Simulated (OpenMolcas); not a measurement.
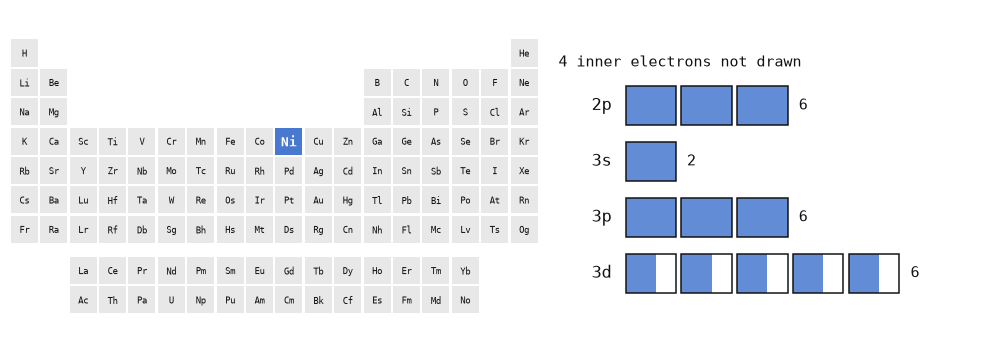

Figure 1. Left, the place of nickel in the periodic table; right, the outer shells of the leading configuration of the lowest level: a box for each of the 2l + 1 orbitals, shaded by the share of the shell that is filled, with the electron count at the right.

# Multiconfigurational calculation for Ni⁴⁺ (part 1 of 2)

- system: Ni⁴⁺, among 6 point charges of −2 e at 1.79 Å, octahedron (Oh), whose field is part of the energies.
- method: state-averaged CASSCF, active space 6 electrons in the shell 3d, basis ANO-RCC-VDZP, DKH2 scalar Hamiltonian, spin-orbit coupling by RASSI with atomic mean-field integrals (OpenMolcas)

## The input
```
&GATEWAY
Coord
1

Ni 0.0 0.0 0.0
Basis=ANO-RCC-VDZP
Group=XYZ
NoMove
AngMom=0.0 0.0 0.0
AMFI
XField
3 Angstrom 0
1.790000 0.000000 0.000000 -2.000000
0.000000 1.790000 0.000000 -2.000000
0.000000 0.000000 1.790000 -2.000000
&SEWARD
&RASSCF
FileOrb=start.orb
Symmetry=1
Spin=5
nActEl=6 0 0
Inactive=3 6
Ras2=5 0
CIRoot=5 5 1
SDav=5
CIMx=300
Iter=120 100
PrWF=0.3
OrbListing=Nothing
MaxOrb=0
>>> COPY $Project.JobIph JOB001
&RASSCF
FileOrb=start.orb
Symmetry=1
Spin=3
nActEl=6 0 0
Inactive=3 6
Ras2=5 0
CIRoot=45 45 1
SDav=45
CIMx=300
Iter=120 100
PrWF=0.3
OrbListing=Nothing
MaxOrb=0
>>> COPY $Project.JobIph JOB002
&RASSCF
FileOrb=start.orb
Symmetry=1
Spin=1
nActEl=6 0 0
Inactive=3 6
Ras2=5 0
CIRoot=50 50 1
SDav=50
CIMx=300
Iter=120 100
PrWF=0.3
OrbListing=Nothing
MaxOrb=0
>>> COPY $Project.JobIph JOB003
&RASSI
NrOfJobIphs=3 5 45 50
1 2 3 4 5
1 2 3 4 5 6 7 8 9 10 11 12 13 14 15 16 17 18 19 20 21 22 23 24 25 26 27
28 29 30 31 32 33 34 35 36 37 38 39 40 41 42 43 44 45
1 2 3 4 5 6 7 8 9 10 11 12 13 14 15 16 17 18 19 20 21 22 23 24 25 26 27
28 29 30 31 32 33 34 35 36 37 38 39 40 41 42 43 44 45 46 47 48 49 50
IphNames
JOB001
JOB002
JOB003
EJob
SpinOrbit
DIPRint=1.0
SOCoupling=1000.0
Subsets=2
Property=9
'ANGMOM' 1 'ANGMOM' 2 'ANGMOM' 3 'MLTPL  1' 1 'MLTPL  1' 2 'MLTPL  1' 3
'AMFI' 1 'AMFI' 2 'AMFI' 3
SOProperty=3
'ANGMOM' 1 'ANGMOM' 2 'ANGMOM' 3
```

The file start.orb holds starting orbitals from an earlier step. A driver script formed the levels outside the program, from RASSI's spin-orbit matrix and the active-space energies, averaged over the components of each term or state.

Run as:
```bash
OMP_NUM_THREADS=1 MOLCAS_MEM=1689 MOLCAS_PROJECT=a pymolcas a.inp > a.log  # once for each step of the input, in one work folder
```

## Output (extracts)
```
--- SEWARD ---
Basis set label: NI.ANO-RCC...5S4P2D1F.

      Electronic valence basis set:
      ------------------
      Associated Effective Charge  28.000000 au
      Associated Actual Charge     28.000000 au
      Nuclear Model: Point charge

      Shell  nPrim  nBasis  Cartesian Spherical Contaminant
         s      21       5        X
         p      15       4        X
         d      10       2                 X
         f       6       1                 X
                  Relativistic Douglas-Kroll-Hess integrals:
                    - DKH order of Hamiltonian: 2
                    - DKH order of Properties : 0
                  Atomic mean-field integrals
--- RASSCF ---
Wave function specifications:
      -----------------------------

      Number of closed shell electrons          18
      Number of electrons in active shells       6
      Max number of holes in RAS1 space          0
      Max nr of electrons in RAS3 space          0
      Number of inactive orbitals                9
      Number of active orbitals                  5
      Number of secondary orbitals              20
      Spin quantum number                      2.0
      State symmetry                             1
Orbital specifications:
      -----------------------

      Symmetry species                           1   2
                                                ag  au
      Frozen orbitals                            0   0
      Inactive orbitals                          3   6
      Active orbitals                            5   0
      RAS1 orbitals                              0   0
      RAS2 orbitals                              5   0
      RAS3 orbitals                              0   0
      Secondary orbitals                         7  13
      Deleted orbitals                           0   0
      Number of basis functions                 15  19
      Number of CSFs                             5
      Number of root(s) required                 5
      Iter CI   SX   CI       RASSCF       Energy    max ROT     max BLB   max BLB  Level Ln srch  Step   QN
          iter iter root      energy       change     param      element    value   shift minimum  type update
 Nr of preliminary CI iterations:   1
      Total energies have been shifted. Add                -1000.00 au
        1   1    6    0  -528.31530338    0.00E+00  -2.12E-01*   6  13 1  8.86E-01*  0.00   0.00    SX    NO
        2   1    5    0  -529.14703377   -8.32E-01*  3.93E-02    6  12 2  4.08E-01*  0.12   0.00    SX    NO
        3   1    5    0  -529.18553326   -3.85E-02* -3.09E-02    6  12 2 -8.92E-02*  0.00   0.00    SX    NO
        4   1    5    0  -529.19179300   -6.26E-03*  1.67E-02    6  12 2  7.01E-02*  0.05   0.00    SX    NO
        5   1    5    0  -529.19387059   -2.08E-03* -6.15E-03    6  12 2 -3.82E-02*  0.00   0.63    QN   YES
        6   1    4    0  -529.19491647   -1.05E-03*  1.22E-04    6  12 2 -5.54E-04*  0.01   1.02    QN   YES
        7   1    3    0  -529.19491682   -3.45E-07* -2.11E-06    4  10 2  1.72E-05   0.01   1.00    QN   YES
        8   1    2    0  -529.19491682   -2.02E-10  -2.19E-07    5  11 2  2.57E-06   0.01   1.14    QN   YES
      Convergence after  8 iterations
        9   1    2    0  -529.19491682   -9.09E-13  -2.19E-07    4   7 2  3.70E-08   0.01   1.14    QN   YES
      Natural orbitals and occupation numbers for root  1
      sym 1:   2.000000   1.000000   1.000000   1.000000   1.000000
      Natural orbitals and occupation numbers for root  2
      sym 1:   1.000000   1.000000   1.000000   2.000000   1.000000
      Natural orbitals and occupation numbers for root  3
      sym 1:   1.000000   2.000000   1.000000   1.000000   1.000000
::    RASSCF root number  1 Total energy:  -1529.20207606
::    RASSCF root number  2 Total energy:  -1529.20207606
::    RASSCF root number  3 Total energy:  -1529.20207606
::    RASSCF root number  4 Total energy:  -1529.18417795
::    RASSCF root number  5 Total energy:  -1529.18417795
--- RASSCF ---
Wave function specifications:
      -----------------------------

      Number of closed shell electrons          18
      Number of electrons in active shells       6
      Max number of holes in RAS1 space          0
      Max nr of electrons in RAS3 space          0
      Number of inactive orbitals                9
      Number of active orbitals                  5
      Number of secondary orbitals              20
      Spin quantum number                      1.0
      State symmetry                             1
Orbital specifications:
      -----------------------

      Symmetry species                           1   2
                                                ag  au
      Frozen orbitals                            0   0
      Inactive orbitals                          3   6
      Active orbitals                            5   0
      RAS1 orbitals                              0   0
      RAS2 orbitals                              5   0
      RAS3 orbitals                              0   0
      Secondary orbitals                         7  13
      Deleted orbitals                           0   0
      Number of basis functions                 15  19
      Number of CSFs                            45
      Number of root(s) required                45
      Iter CI   SX   CI       RASSCF       Energy    max ROT     max BLB   max BLB  Level Ln srch  Step   QN
          iter iter root      energy       change     param      element    value   shift minimum  type update
 Nr of preliminary CI iterations:   1
      Total energies have been shifted. Add                -1000.00 au
        1   1    3    0  -528.99166730    0.00E+00  -9.19E-03    6  13 1 -2.40E-02*  0.01   0.00    SX    NO
        2   1    5    0  -528.99230624   -6.39E-04* -3.79E-03    5  12 2 -1.92E-02*  0.00   0.00    SX    NO
        3   1    5    0  -528.99242546   -1.19E-04* -2.53E-03    5  12 2  9.18E-03*  0.00   0.00    SX    NO
        4   1    4    0  -528.99246684   -4.14E-05*  1.50E-03    5  12 2 -5.86E-03*  0.00   0.00    SX    NO
        5   1    4    0  -528.99248206   -1.52E-05* -5.67E-04    5  12 2  3.51E-03*  0.00   0.62    QN   YES
        6   1    3    0  -528.99249085   -8.79E-06* -1.25E-06    7  14 1 -4.80E-06   0.00   1.00    QN   YES
        7   1    2    0  -528.99249085   -3.16E-11   2.97E-08    5  12 2 -2.31E-07   0.00   1.01    QN   YES
      Convergence after  7 iterations
        8   1    2    0  -528.99249085   -4.55E-13   2.97E-08    5  12 2 -3.14E-08   0.00   1.01    QN   YES
      Natural orbitals and occupation numbers for root  1
      sym 1:   1.588977   1.751298   0.504901   1.324261   0.830564
      Natural orbitals and occupation numbers for root  2
      sym 1:   1.752386   1.476718   0.643003   1.438272   0.689620
      Natural orbitals and occupation numbers for root  3
      sym 1:   1.302141   1.753101   0.853411   1.607684   0.483663
::    RASSCF root number  1 Total energy:  -1529.07572679
::    RASSCF root number  2 Total energy:  -1529.07572679
::    RASSCF root number  3 Total energy:  -1529.07572679
::    RASSCF root number  4 Total energy:  -1529.06976236
::    RASSCF root number  5 Total energy:  -1529.06976236
::    RASSCF root number  6 Total energy:  -1529.06976236
::    RASSCF root number  7 Total energy:  -1529.06281642
::    RASSCF root number  8 Total energy:  -1529.06281642
::    RASSCF root number  9 Total energy:  -1529.06281642
::    RASSCF root number 10 Total energy:  -1529.05786380
::    RASSCF root number 11 Total energy:  -1529.05786380
::    RASSCF root number 12 Total energy:  -1529.04951639
::    RASSCF root number 13 Total energy:  -1529.04951639
::    RASSCF root number 14 Total energy:  -1529.04951639
::    RASSCF root number 15 Total energy:  -1529.04374474
::    RASSCF root number 16 Total energy:  -1529.04374474
::    RASSCF root number 17 Total energy:  -1529.04374474
::    RASSCF root number 18 Total energy:  -1529.03781414
::    RASSCF root number 19 Total energy:  -1529.03767170
::    RASSCF root number 20 Total energy:  -1529.03767170
::    RASSCF root number 21 Total energy:  -1529.03767170
::    RASSCF root number 22 Total energy:  -1529.03381569
::    RASSCF root number 23 Total energy:  -1529.03381569
::    RASSCF root number 24 Total energy:  -1529.03381569
::    RASSCF root number 25 Total energy:  -1529.02645866
::    RASSCF root number 26 Total energy:  -1529.02645866
::    RASSCF root number 27 Total energy:  -1529.01899952
::    RASSCF root number 28 Total energy:  -1529.01772412
::    RASSCF root number 29 Total energy:  -1529.01772412
::    RASSCF root number 30 Total energy:  -1529.01772412
--- RASSCF ---
Wave function specifications:
      -----------------------------

      Number of closed shell electrons          18
      Number of electrons in active shells       6
      Max number of holes in RAS1 space          0
      Max nr of electrons in RAS3 space          0
      Number of inactive orbitals                9
      Number of active orbitals                  5
      Number of secondary orbitals              20
      Spin quantum number                      0.0
      State symmetry                             1
Orbital specifications:
      -----------------------

      Symmetry species                           1   2
                                                ag  au
      Frozen orbitals                            0   0
      Inactive orbitals                          3   6
      Active orbitals                            5   0
      RAS1 orbitals                              0   0
      RAS2 orbitals                              5   0
      RAS3 orbitals                              0   0
      Secondary orbitals                         7  13
      Deleted orbitals                           0   0
      Number of basis functions                 15  19
      Number of CSFs                            50
      Number of root(s) required                50
      Iter CI   SX   CI       RASSCF       Energy    max ROT     max BLB   max BLB  Level Ln srch  Step   QN
          iter iter root      energy       change     param      element    value   shift minimum  type update
 Nr of preliminary CI iterations:   1
      Total energies have been shifted. Add                -1000.00 au
        1   1    3    0  -528.89168978    0.00E+00   4.52E-03    8  15 1 -1.20E-02*  0.00   0.00    SX    NO
        2   1    5    0  -528.89184872   -1.59E-04* -1.89E-03    5  11 2 -9.65E-03*  0.00   0.00    SX    NO
        3   1    4    0  -528.89187897   -3.02E-05* -1.26E-03    5  11 2  4.66E-03*  0.00   0.00    SX    NO
        4   1    4    0  -528.89188959   -1.06E-05*  7.49E-04    5  11 2 -2.98E-03*  0.00   0.00    SX    NO
        5   1    4    0  -528.89189350   -3.91E-06*  2.84E-04    5  11 2  1.79E-03*  0.00   0.62    QN   YES
        6   1    2    0  -528.89189578   -2.28E-06* -4.11E-07    5  12 1 -1.47E-06   0.00   1.00    QN   YES
        7   1    2    0  -528.89189578   -5.46E-12   2.09E-08    5  11 2 -1.61E-07   0.00   1.01    QN   YES
      Convergence after  7 iterations
        8   1    2    0  -528.89189578   -4.55E-13   2.09E-08    6  10 2 -1.57E-08   0.00   1.01    QN   YES
      Natural orbitals and occupation numbers for root  1
      sym 1:   0.186057   1.875962   1.875962   1.875962   0.186057
      Natural orbitals and occupation numbers for root  2
      sym 1:   0.948438   1.858042   1.056621   1.916028   0.220871
      Natural orbitals and occupation numbers for root  3
      sym 1:   0.964309   1.039306   1.876127   1.915250   0.205008
::    RASSCF root number  1 Total energy:  -1529.02231064
::    RASSCF root number  2 Total energy:  -1529.01304819
::    RASSCF root number  3 Total energy:  -1529.01304819
::    RASSCF root number  4 Total energy:  -1529.01304819
::    RASSCF root number  5 Total energy:  -1529.00404631
::    RASSCF root number  6 Total energy:  -1529.00404631
::    RASSCF root number  7 Total energy:  -1529.00404631
::    RASSCF root number  8 Total energy:  -1528.99479632
::    RASSCF root number  9 Total energy:  -1528.99479632
::    RASSCF root number 10 Total energy:  -1528.99112257
::    RASSCF root number 11 Total energy:  -1528.99101444
::    RASSCF root number 12 Total energy:  -1528.98988800
::    RASSCF root number 13 Total energy:  -1528.98988800
::    RASSCF root number 14 Total energy:  -1528.98988800
::    RASSCF root number 15 Total energy:  -1528.98664404
::    RASSCF root number 16 Total energy:  -1528.98664404
::    RASSCF root number 17 Total energy:  -1528.98664404
::    RASSCF root number 18 Total energy:  -1528.98043212
::    RASSCF root number 19 Total energy:  -1528.98043212
::    RASSCF root number 20 Total energy:  -1528.97274176
::    RASSCF root number 21 Total energy:  -1528.97274176
::    RASSCF root number 22 Total energy:  -1528.97274176
::    RASSCF root number 23 Total energy:  -1528.94735367
::    RASSCF root number 24 Total energy:  -1528.94101572
::    RASSCF root number 25 Total energy:  -1528.94101572
::    RASSCF root number 26 Total energy:  -1528.94101572
::    RASSCF root number 27 Total energy:  -1528.92475941
::    RASSCF root number 28 Total energy:  -1528.92475941
::    RASSCF root number 29 Total energy:  -1528.89634719
::    RASSCF root number 30 Total energy:  -1528.89305952
```

(Continued in part 2.) Outcome of the run: converged.

Time and hardware: the OpenMolcas run behind this took 27 s on one thread of AMD EPYC 9R14 (Zen 4). The host was shared, so the time is rough.
